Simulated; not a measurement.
**Molecular dynamics of CH8AsNSi**

- system: CH8AsNSi, SMILES CN[SiH2][AsH2]
- method: UKS revPBE/6-31G*

The geometry comes from this level: PBE0-D4/def2-TZVP. Figures and captions count atoms from 1; the log counts them from 0 in places.

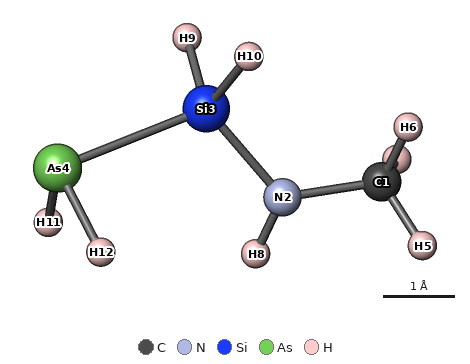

**Figure 1.** The structure as given in the input (ball-and-stick view, seen at a tilt; atoms are numbered from 1 in the order of the input).

### Input
```yaml
crystal:
  periodic: [false, false, false]
  atoms:
    - {symbol: C, position_ang: [-1.355076, 1.292268, 0.474410]}
    - {symbol: N, position_ang: [-0.495038, 0.357980, -0.221987]}
    - {symbol: Si, position_ang: [0.728270, -0.554227, 0.560946]}
    - {symbol: As, position_ang: [2.088219, -1.703136, -0.988080]}
    - {symbol: H, position_ang: [-1.706922, 2.075550, -0.202943]}
    - {symbol: H, position_ang: [-0.788778, 1.785815, 1.268590]}
    - {symbol: H, position_ang: [-2.232276, 0.822808, 0.938542]}
    - {symbol: H, position_ang: [-0.903564, -0.027689, -1.058099]}
    - {symbol: H, position_ang: [0.238549, -1.597666, 1.515434]}
    - {symbol: H, position_ang: [1.560374, 0.391257, 1.354211]}
    - {symbol: H, position_ang: [0.873796, -2.357464, -1.636284]}
    - {symbol: H, position_ang: [2.069445, -0.540796, -1.970737]}
basis:
  gaussian: {orbitals: "6-31G*"}
magnetization: {spin_polarized: true, initial_magnetization: 0}
hamiltonian: {xc: {name: revPBE}}
md: {timestep: 0.5 fs, n_steps: 20, ensemble: nvt_nose_hoover, temperature: 1000, initial_velocities: maxwell_boltzmann, seed: 980}
```

Run on 4 threads of Arm Neoverse V1, 23 GiB of memory available, shared host.

Command:
```bash
dft run in.yaml --threads 4 --pin off --events-out ev --progress --plain --max-ram 10444MiB
```

### What the program printed
```
Functional definition: revPBE
  name "revPBE"
  cite "Zhang & Yang, Phys. Rev. Lett. 80, 890 (1998) doi:10.1103/PhysRevLett.80.890"
  cite "Perdew, Burke & Ernzerhof, Phys. Rev. Lett. 77, 3865 (1996) doi:10.1103/PhysRevLett.77.3865"
  parameter kappa = 1.245
  parameter beta = 0.06672455060314922
  exchange = pbe_x(kappa = kappa, mu = beta*pi^2/3)
  correlation = pbe_c(beta = beta)
1284 factors; their error is unknown
mean field evaluation 1: about -71353.5113 eV, gradient 4.2e1 eV
mean field evaluation 2: about -71299.7758 eV, gradient 9.7e1 eV
mean field evaluation 4: about -71360.8797 eV, gradient 9.0e0 eV
mean field evaluation 8: about -71361.2551 eV, gradient 3.4e-1 eV
mean field evaluation 16: about -71361.1395 eV, gradient 2.0e-3 eV
mean field -71361.13947951 eV, -2622.4735055545 hartree, gradient 3.0e-5 eV, S^2 0.000000; 0 other end points of the search recorded, 0 dependent functions left out
the calculation of the forces begins
reference -71361.13952338 eV, -2622.4735071666 hartree; 34, 34 occupied and 66, 66 virtual orbitals, 1284 factors
md step     0: t =     0.00 fs  T =  1000.0 K  F+E_penalty+E_count = -71361.13947951 eV  E_kin = 1.292600 eV  conserved = -71359.84687952 eV  (32 SCF iters)
these checks for a lower state are left out or cut short: starts, cluster_reference, orbital_swaps, neighbouring_geometries, increment
1284 factors; their error is unknown
mean field -71361.10022871 eV, -2622.4720631142 hartree, gradient 1.5e-5 eV, S^2 0.000000; 0 other end points of the search recorded, 0 dependent functions left out
[... from here on the field's lines of each further geometry are left out, up to the last ...]
md step     1: t =     0.50 fs  T =   969.9 K  F+E_penalty+E_count = -71361.10022871 eV  E_kin = 1.253640 eV  conserved = -71359.84658908 eV  (32 SCF iters)
md step     2: t =     1.00 fs  T =   910.2 K  F+E_penalty+E_count = -71361.02237011 eV  E_kin = 1.176551 eV  conserved = -71359.84582123 eV  (32 SCF iters)
md step     3: t =     1.50 fs  T =   830.2 K  F+E_penalty+E_count = -71360.91788539 eV  E_kin = 1.073154 eV  conserved = -71359.84474156 eV  (31 SCF iters)
md step     4: t =     2.00 fs  T =   742.6 K  F+E_penalty+E_count = -71360.80352007 eV  E_kin = 0.959930 eV  conserved = -71359.84361447 eV  (32 SCF iters)
md step     5: t =     2.50 fs  T =   660.7 K  F+E_penalty+E_count = -71360.69673166 eV  E_kin = 0.854060 eV  conserved = -71359.84272113 eV  (31 SCF iters)
md step     6: t =     3.00 fs  T =   595.1 K  F+E_penalty+E_count = -71360.61140925 eV  E_kin = 0.769233 eV  conserved = -71359.84226224 eV  (32 SCF iters)
md step     7: t =     3.50 fs  T =   551.3 K  F+E_penalty+E_count = -71360.55480262 eV  E_kin = 0.712646 eV  conserved = -71359.84229089 eV  (32 SCF iters)
md step     8: t =     4.00 fs  T =   529.3 K  F+E_penalty+E_count = -71360.52665471 eV  E_kin = 0.684141 eV  conserved = -71359.84270862 eV  (32 SCF iters)
md step     9: t =     4.50 fs  T =   524.2 K  F+E_penalty+E_count = -71360.52060866 eV  E_kin = 0.677553 eV  conserved = -71359.84332552 eV  (32 SCF iters)
md step    10: t =     5.00 fs  T =   528.7 K  F+E_penalty+E_count = -71360.52704022 eV  E_kin = 0.683460 eV  conserved = -71359.84394163 eV  (32 SCF iters)
md step    11: t =     5.50 fs  T =   535.5 K  F+E_penalty+E_count = -71360.53610922 eV  E_kin = 0.692169 eV  conserved = -71359.84441000 eV  (32 SCF iters)
md step    12: t =     6.00 fs  T =   538.5 K  F+E_penalty+E_count = -71360.54009382 eV  E_kin = 0.696032 eV  conserved = -71359.84465732 eV  (32 SCF iters)
md step    13: t =     6.50 fs  T =   534.4 K  F+E_penalty+E_count = -71360.53464252 eV  E_kin = 0.690705 eV  conserved = -71359.84467551 eV  (32 SCF iters)
md step    14: t =     7.00 fs  T =   522.5 K  F+E_penalty+E_count = -71360.51899404 eV  E_kin = 0.675378 eV  conserved = -71359.84450964 eV  (32 SCF iters)
md step    15: t =     7.50 fs  T =   504.5 K  F+E_penalty+E_count = -71360.49534147 eV  E_kin = 0.652158 eV  conserved = -71359.84424353 eV  (32 SCF iters)
md step    16: t =     8.00 fs  T =   483.4 K  F+E_penalty+E_count = -71360.46755501 eV  E_kin = 0.624812 eV  conserved = -71359.84398033 eV  (32 SCF iters)
md step    17: t =     8.50 fs  T =   462.0 K  F+E_penalty+E_count = -71360.43958791 eV  E_kin = 0.597198 eV  conserved = -71359.84381156 eV  (32 SCF iters)
md step    18: t =     9.00 fs  T =   442.5 K  F+E_penalty+E_count = -71360.41409189 eV  E_kin = 0.571934 eV  conserved = -71359.84377278 eV  (32 SCF iters)
md step    19: t =     9.50 fs  T =   425.4 K  F+E_penalty+E_count = -71360.39186819 eV  E_kin = 0.549859 eV  conserved = -71359.84382466 eV  (32 SCF iters)
the calculation of the forces begins
reference -71360.37251430 eV, -2622.4453201029 hartree; 34, 34 occupied and 66, 66 virtual orbitals, 1284 factors
1284 factors; their error is unknown
mean field -71360.37246906 eV, -2622.4453184403 hartree, gradient 2.4e-5 eV, S^2 0.000000; 1 other end points of the search recorded, 0 dependent functions left out
the calculation of the forces begins
reference -71360.37251430 eV, -2622.4453201029 hartree; 34, 34 occupied and 66, 66 virtual orbitals, 1284 factors
md step    20: t =    10.00 fs  T =   410.5 K  F+E_penalty+E_count = -71360.37246906 eV  E_kin = 0.530628 eV  conserved = -71359.84386456 eV  (32 SCF iters)
```

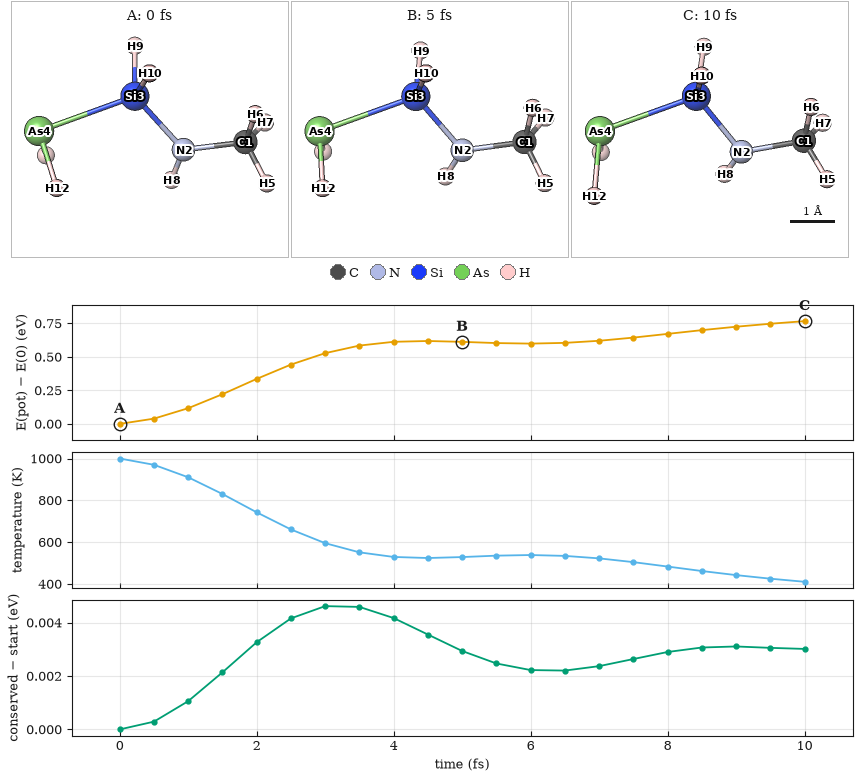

**Figure 2.** Frames of the molecular dynamics (ball-and-stick, seen at a tilt) above the curves, on which the letters mark them. The trajectory kept here has 21 frames over 10 fs. The temperature starts at 1000 K, ranges from 411 to 1000 K and averages 490 K over the second half. The potential energy ends 0.767 eV above its first value. The conserved quantity stays within 0.0046 eV. After an unweighted best fit of the last frame on the first, the root-mean-square displacement is 0.21 Å, and H12 has moved furthest (0.50 Å).

```
Total energy: -71360.37251430 eV, -2622.4453201029 hartree
Atom 0 at    -1.379237     1.203475     0.486275 Å, force     1.449849     0.853113     0.142386 eV/Å
Atom 1 at    -0.406875     0.399042    -0.267243 Å, force    -1.240848     0.670930    -0.546420 eV/Å
Atom 2 at     0.723827    -0.520327     0.576436 Å, force     0.237363    -1.807757     0.553262 eV/Å
Atom 3 at     2.071493    -1.696675    -0.985166 Å, force     0.358967    -0.964504    -1.323347 eV/Å
Atom 4 at    -1.618128     2.107337    -0.090825 Å, force    -0.446823     0.093048    -0.024418 eV/Å
Atom 5 at    -0.814372     1.545601     1.372696 Å, force    -0.108202     0.357406     0.093608 eV/Å
Atom 6 at    -2.252953     0.728554     0.907807 Å, force    -0.851644    -0.672903    -0.146671 eV/Å
Atom 7 at    -0.791948    -0.202673    -0.987684 Å, force    -0.541192     0.181176    -0.542647 eV/Å
Atom 8 at    -0.016241    -1.572892     1.545405 Å, force     0.989554     0.656075    -0.554762 eV/Å
Atom 9 at     1.711541     0.317921     1.247789 Å, force     0.312694     0.439485     0.723320 eV/Å
Atom 10 at     0.859667    -2.563123    -1.634221 Å, force     0.803379     0.807138     0.219540 eV/Å
Atom 11 at     2.462812    -0.746241    -2.312923 Å, force    -0.963099    -0.613206     1.406148 eV/Å
Dipole moment:    -0.408406     0.187848     0.041428 e Å
```

### Trajectory as extended XYZ (Å, eV, eV/Å), 8 of the 21 frames kept, from step=0 to step=20
```
12
Properties=species:S:1:pos:R:3:forces:R:3 step=0 time_fs=0.0 energy=-71361.13948 temperature=1000.0
C    -1.3551    1.2923    0.4744   -0.1470   0.1129   0.0850
N    -0.4950    0.3580   -0.2220    0.0405   0.3322  -0.2279
Si    0.7283   -0.5542    0.5609    0.3079  -0.2844   0.2531
As    2.0882   -1.7031   -0.9881    0.5767  -0.3423   0.2033
H    -1.7069    2.0755   -0.2029   -0.1507   0.3094  -0.2536
H    -0.7888    1.7858    1.2686    0.1886   0.1821   0.2752
H    -2.2323    0.8228    0.9385   -0.3616  -0.1454   0.1915
H    -0.9036   -0.0277   -1.0581   -0.2565  -0.2161  -0.4717
H     0.2385   -1.5977    1.5154   -0.0402  -0.2384   0.2360
H     1.5604    0.3913    1.3542    0.1650   0.1644   0.1742
H     0.8738   -2.3575   -1.6363   -0.2945  -0.1466  -0.2002
H     2.0694   -0.5408   -1.9707   -0.0282   0.2722  -0.2650
12
Properties=species:S:1:pos:R:3:forces:R:3 step=3 time_fs=1.5 energy=-71360.91789 temperature=830.2
C    -1.3591    1.2789    0.4708   -0.4522  -0.5440   0.7579
N    -0.4771    0.3636   -0.2231   -0.6591   0.0147  -1.1767
Si    0.7229   -0.5507    0.5621    1.6046   0.7822   0.2513
As    2.0848   -1.7012   -0.9887    1.1535  -1.1095   1.5632
H    -1.6602    2.0782   -0.1990   -0.4860   0.4561  -0.2408
H    -0.8047    1.7225    1.2955    0.4117   0.4516   0.3024
H    -2.2378    0.8002    0.9935    0.1287   0.1912  -0.6172
H    -0.8779   -0.0827   -1.0611   -0.0117   0.3168   0.2890
H     0.2031   -1.5491    1.4744   -0.2476  -0.8661   0.8492
H     1.6313    0.4255    1.3597   -0.4707  -0.4959  -0.2723
H     0.9112   -2.3712   -1.6025   -0.8778  -0.4600  -0.5892
H     2.1449   -0.6300   -1.9762   -0.0934   1.2629  -1.1168
12
Properties=species:S:1:pos:R:3:forces:R:3 step=6 time_fs=3.0 energy=-71360.61141 temperature=595.1
C    -1.3638    1.2647    0.4685   -0.3913  -0.4837   1.2616
N    -0.4601    0.3693   -0.2259   -1.1986  -0.1791  -1.7668
Si    0.7187   -0.5466    0.5634    2.5046   1.2890   0.2848
As    2.0818   -1.6996   -0.9889    1.3305  -1.4445   2.2524
H    -1.6236    2.0900   -0.1997   -0.6132   0.2422   0.0694
H    -0.8122    1.6685    1.3283    0.3484   0.5067  -0.0198
H    -2.2411    0.7814    1.0357    0.3540   0.3607  -1.1927
H    -0.8527   -0.1311   -1.0585    0.0948   0.7279   0.7125
H     0.1625   -1.5187    1.4512   -0.3312  -1.1752   1.1562
H     1.6925    0.4494    1.3597   -0.8950  -0.8823  -0.4903
H     0.9304   -2.3946   -1.5810   -1.0982  -0.5840  -0.7765
H     2.2184   -0.6931   -2.0049   -0.1047   1.6223  -1.4909
12
Properties=species:S:1:pos:R:3:forces:R:3 step=9 time_fs=4.5 energy=-71360.52061 temperature=524.2
C    -1.3692    1.2496    0.4684    0.0353   0.0879   1.4460
N    -0.4450    0.3748   -0.2314   -1.4239  -0.0625  -1.7191
Si    0.7164   -0.5416    0.5649    2.7826   1.0776   0.6018
As    2.0791   -1.6985   -0.9885    1.1441  -1.2220   1.7324
H    -1.6000    2.1068   -0.1988   -0.6091  -0.1749   0.4829
H    -0.8124    1.6252    1.3605    0.1314   0.4619  -0.4719
H    -2.2372    0.7701    1.0527    0.2517   0.2992  -1.3993
H    -0.8258   -0.1644   -1.0416   -0.0524   0.7820   0.5349
H     0.1153   -1.5127    1.4521   -0.1250  -0.9391   0.9479
H     1.7347    0.4548    1.3494   -1.0954  -1.0209  -0.5227
H     0.9268   -2.4300   -1.5758   -0.7965  -0.3802  -0.6759
H     2.2895   -0.7227   -2.0642   -0.2427   1.0911  -0.9569
12
Properties=species:S:1:pos:R:3:forces:R:3 step=11 time_fs=5.5 energy=-71360.53611 temperature=535.5
C    -1.3728    1.2396    0.4698    0.4624   0.5427   1.3628
N    -0.4361    0.3783   -0.2366   -1.3968   0.1977  -1.3630
Si    0.7161   -0.5378    0.5662    2.6503   0.6600   0.8990
As    2.0775   -1.6979   -0.9880    0.9385  -0.9998   0.9734
H    -1.5916    2.1164   -0.1930   -0.5808  -0.4114   0.6749
H    -0.8107    1.6020    1.3769   -0.0102   0.4293  -0.6876
H    -2.2315    0.7662    1.0476    0.0125   0.1335  -1.3186
H    -0.8084   -0.1774   -1.0236   -0.2748   0.5944   0.1222
H     0.0820   -1.5203    1.4643    0.1389  -0.5733   0.6112
H     1.7500    0.4464    1.3364   -1.1103  -0.9946  -0.4613
H     0.9144   -2.4584   -1.5806   -0.4119  -0.1130  -0.4979
H     2.3341   -0.7286   -2.1160   -0.4178   0.5344  -0.3152
12
Properties=species:S:1:pos:R:3:forces:R:3 step=14 time_fs=7.0 energy=-71360.51899 temperature=522.5
C    -1.3774    1.2255    0.4738    1.2095   1.1160   0.9620
N    -0.4246    0.3840   -0.2460   -1.1935   0.7235  -0.6164
Si    0.7173   -0.5316    0.5688    2.1247  -0.1192   1.1987
As    2.0753   -1.6972   -0.9869    0.6469  -0.8353  -0.1549
H    -1.5893    2.1232   -0.1720   -0.5321  -0.5450   0.7183
H    -0.8086    1.5748    1.3891   -0.1514   0.3974  -0.7507
H    -2.2238    0.7619    1.0171   -0.5453  -0.2628  -0.9139
H    -0.7879   -0.1871   -0.9962   -0.6662   0.1181  -0.6516
H     0.0354   -1.5408    1.4924    0.5541   0.0083   0.0699
H     1.7534    0.4163    1.3089   -0.9341  -0.7702  -0.2427
H     0.8896   -2.5022   -1.5960    0.1775   0.3152  -0.1921
H     2.3931   -0.7292   -2.1975   -0.6901  -0.1459   0.5733
12
Properties=species:S:1:pos:R:3:forces:R:3 step=17 time_fs=8.5 energy=-71360.43959 temperature=462.0
C    -1.3798    1.2133    0.4796    1.7403   1.3087   0.4547
N    -0.4149    0.3908   -0.2564   -1.0771   0.9785  -0.2348
Si    0.7200   -0.5256    0.5722    1.3007  -0.9539   1.0956
As    2.0734   -1.6968   -0.9859    0.4474  -0.8652  -0.9306
H    -1.5985    2.1188   -0.1361   -0.4875  -0.3495   0.4492
H    -0.8096    1.5561    1.3857   -0.1837   0.3779  -0.4676
H    -2.2279    0.7519    0.9670   -1.0308  -0.6483  -0.4061
H    -0.7815   -0.1940   -0.9820   -0.8215  -0.1300  -0.9843
H     0.0005   -1.5613    1.5223    0.8516   0.4332  -0.3326
H     1.7372    0.3700    1.2765   -0.4607  -0.2859   0.1563
H     0.8684   -2.5394   -1.6157    0.5989   0.6386   0.0603
H     2.4373   -0.7325   -2.2672   -0.8775  -0.5042   1.1399
12
Properties=species:S:1:pos:R:3:forces:R:3 step=20 time_fs=10.0 energy=-71360.37247 temperature=410.5
C    -1.3792    1.2035    0.4863    1.4498   0.8531   0.1424
N    -0.4069    0.3990   -0.2672   -1.2408   0.6709  -0.5464
Si    0.7238   -0.5203    0.5764    0.2374  -1.8078   0.5533
As    2.0715   -1.6967   -0.9852    0.3590  -0.9645  -1.3233
H    -1.6181    2.1073   -0.0908   -0.4468   0.0930  -0.0244
H    -0.8144    1.5456    1.3727   -0.1082   0.3574   0.0936
H    -2.2530    0.7286    0.9078   -0.8516  -0.6729  -0.1467
H    -0.7919   -0.2027   -0.9877   -0.5412   0.1812  -0.5426
H    -0.0162   -1.5729    1.5454    0.9896   0.6561  -0.5548
H     1.7115    0.3179    1.2478    0.3127   0.4395   0.7233
H     0.8597   -2.5631   -1.6342    0.8034   0.8071   0.2195
H     2.4628   -0.7462   -2.3129   -0.9631  -0.6132   1.4061
```

### Key numbers

| quantity | value |
| --- | --- |
| outcome | finished |
| mean temperature over the second half | 490 K |
| trajectory | 20 steps, 10 fs |
| ensemble | nvt_nose_hoover |
| temperature in the input | 1000 K |
| time step | 0.5 fs |
| potential energy (last step) | −71360.3725 eV |
| SCF solution under orbital rotations (last step) | stable |
| largest force (length of the vector) (last step) | 1.905 eV/Å |
| dipole moment (last step) | 2.17 D |
| wall time | 42 s (CPU time 2.6 min) |
| peak memory | 0.47 GiB |

### Remarks

So short a trajectory is not equilibrated. The temperature stays far from the 1000 K of the thermostat over the second half: the run isn't equilibrated.
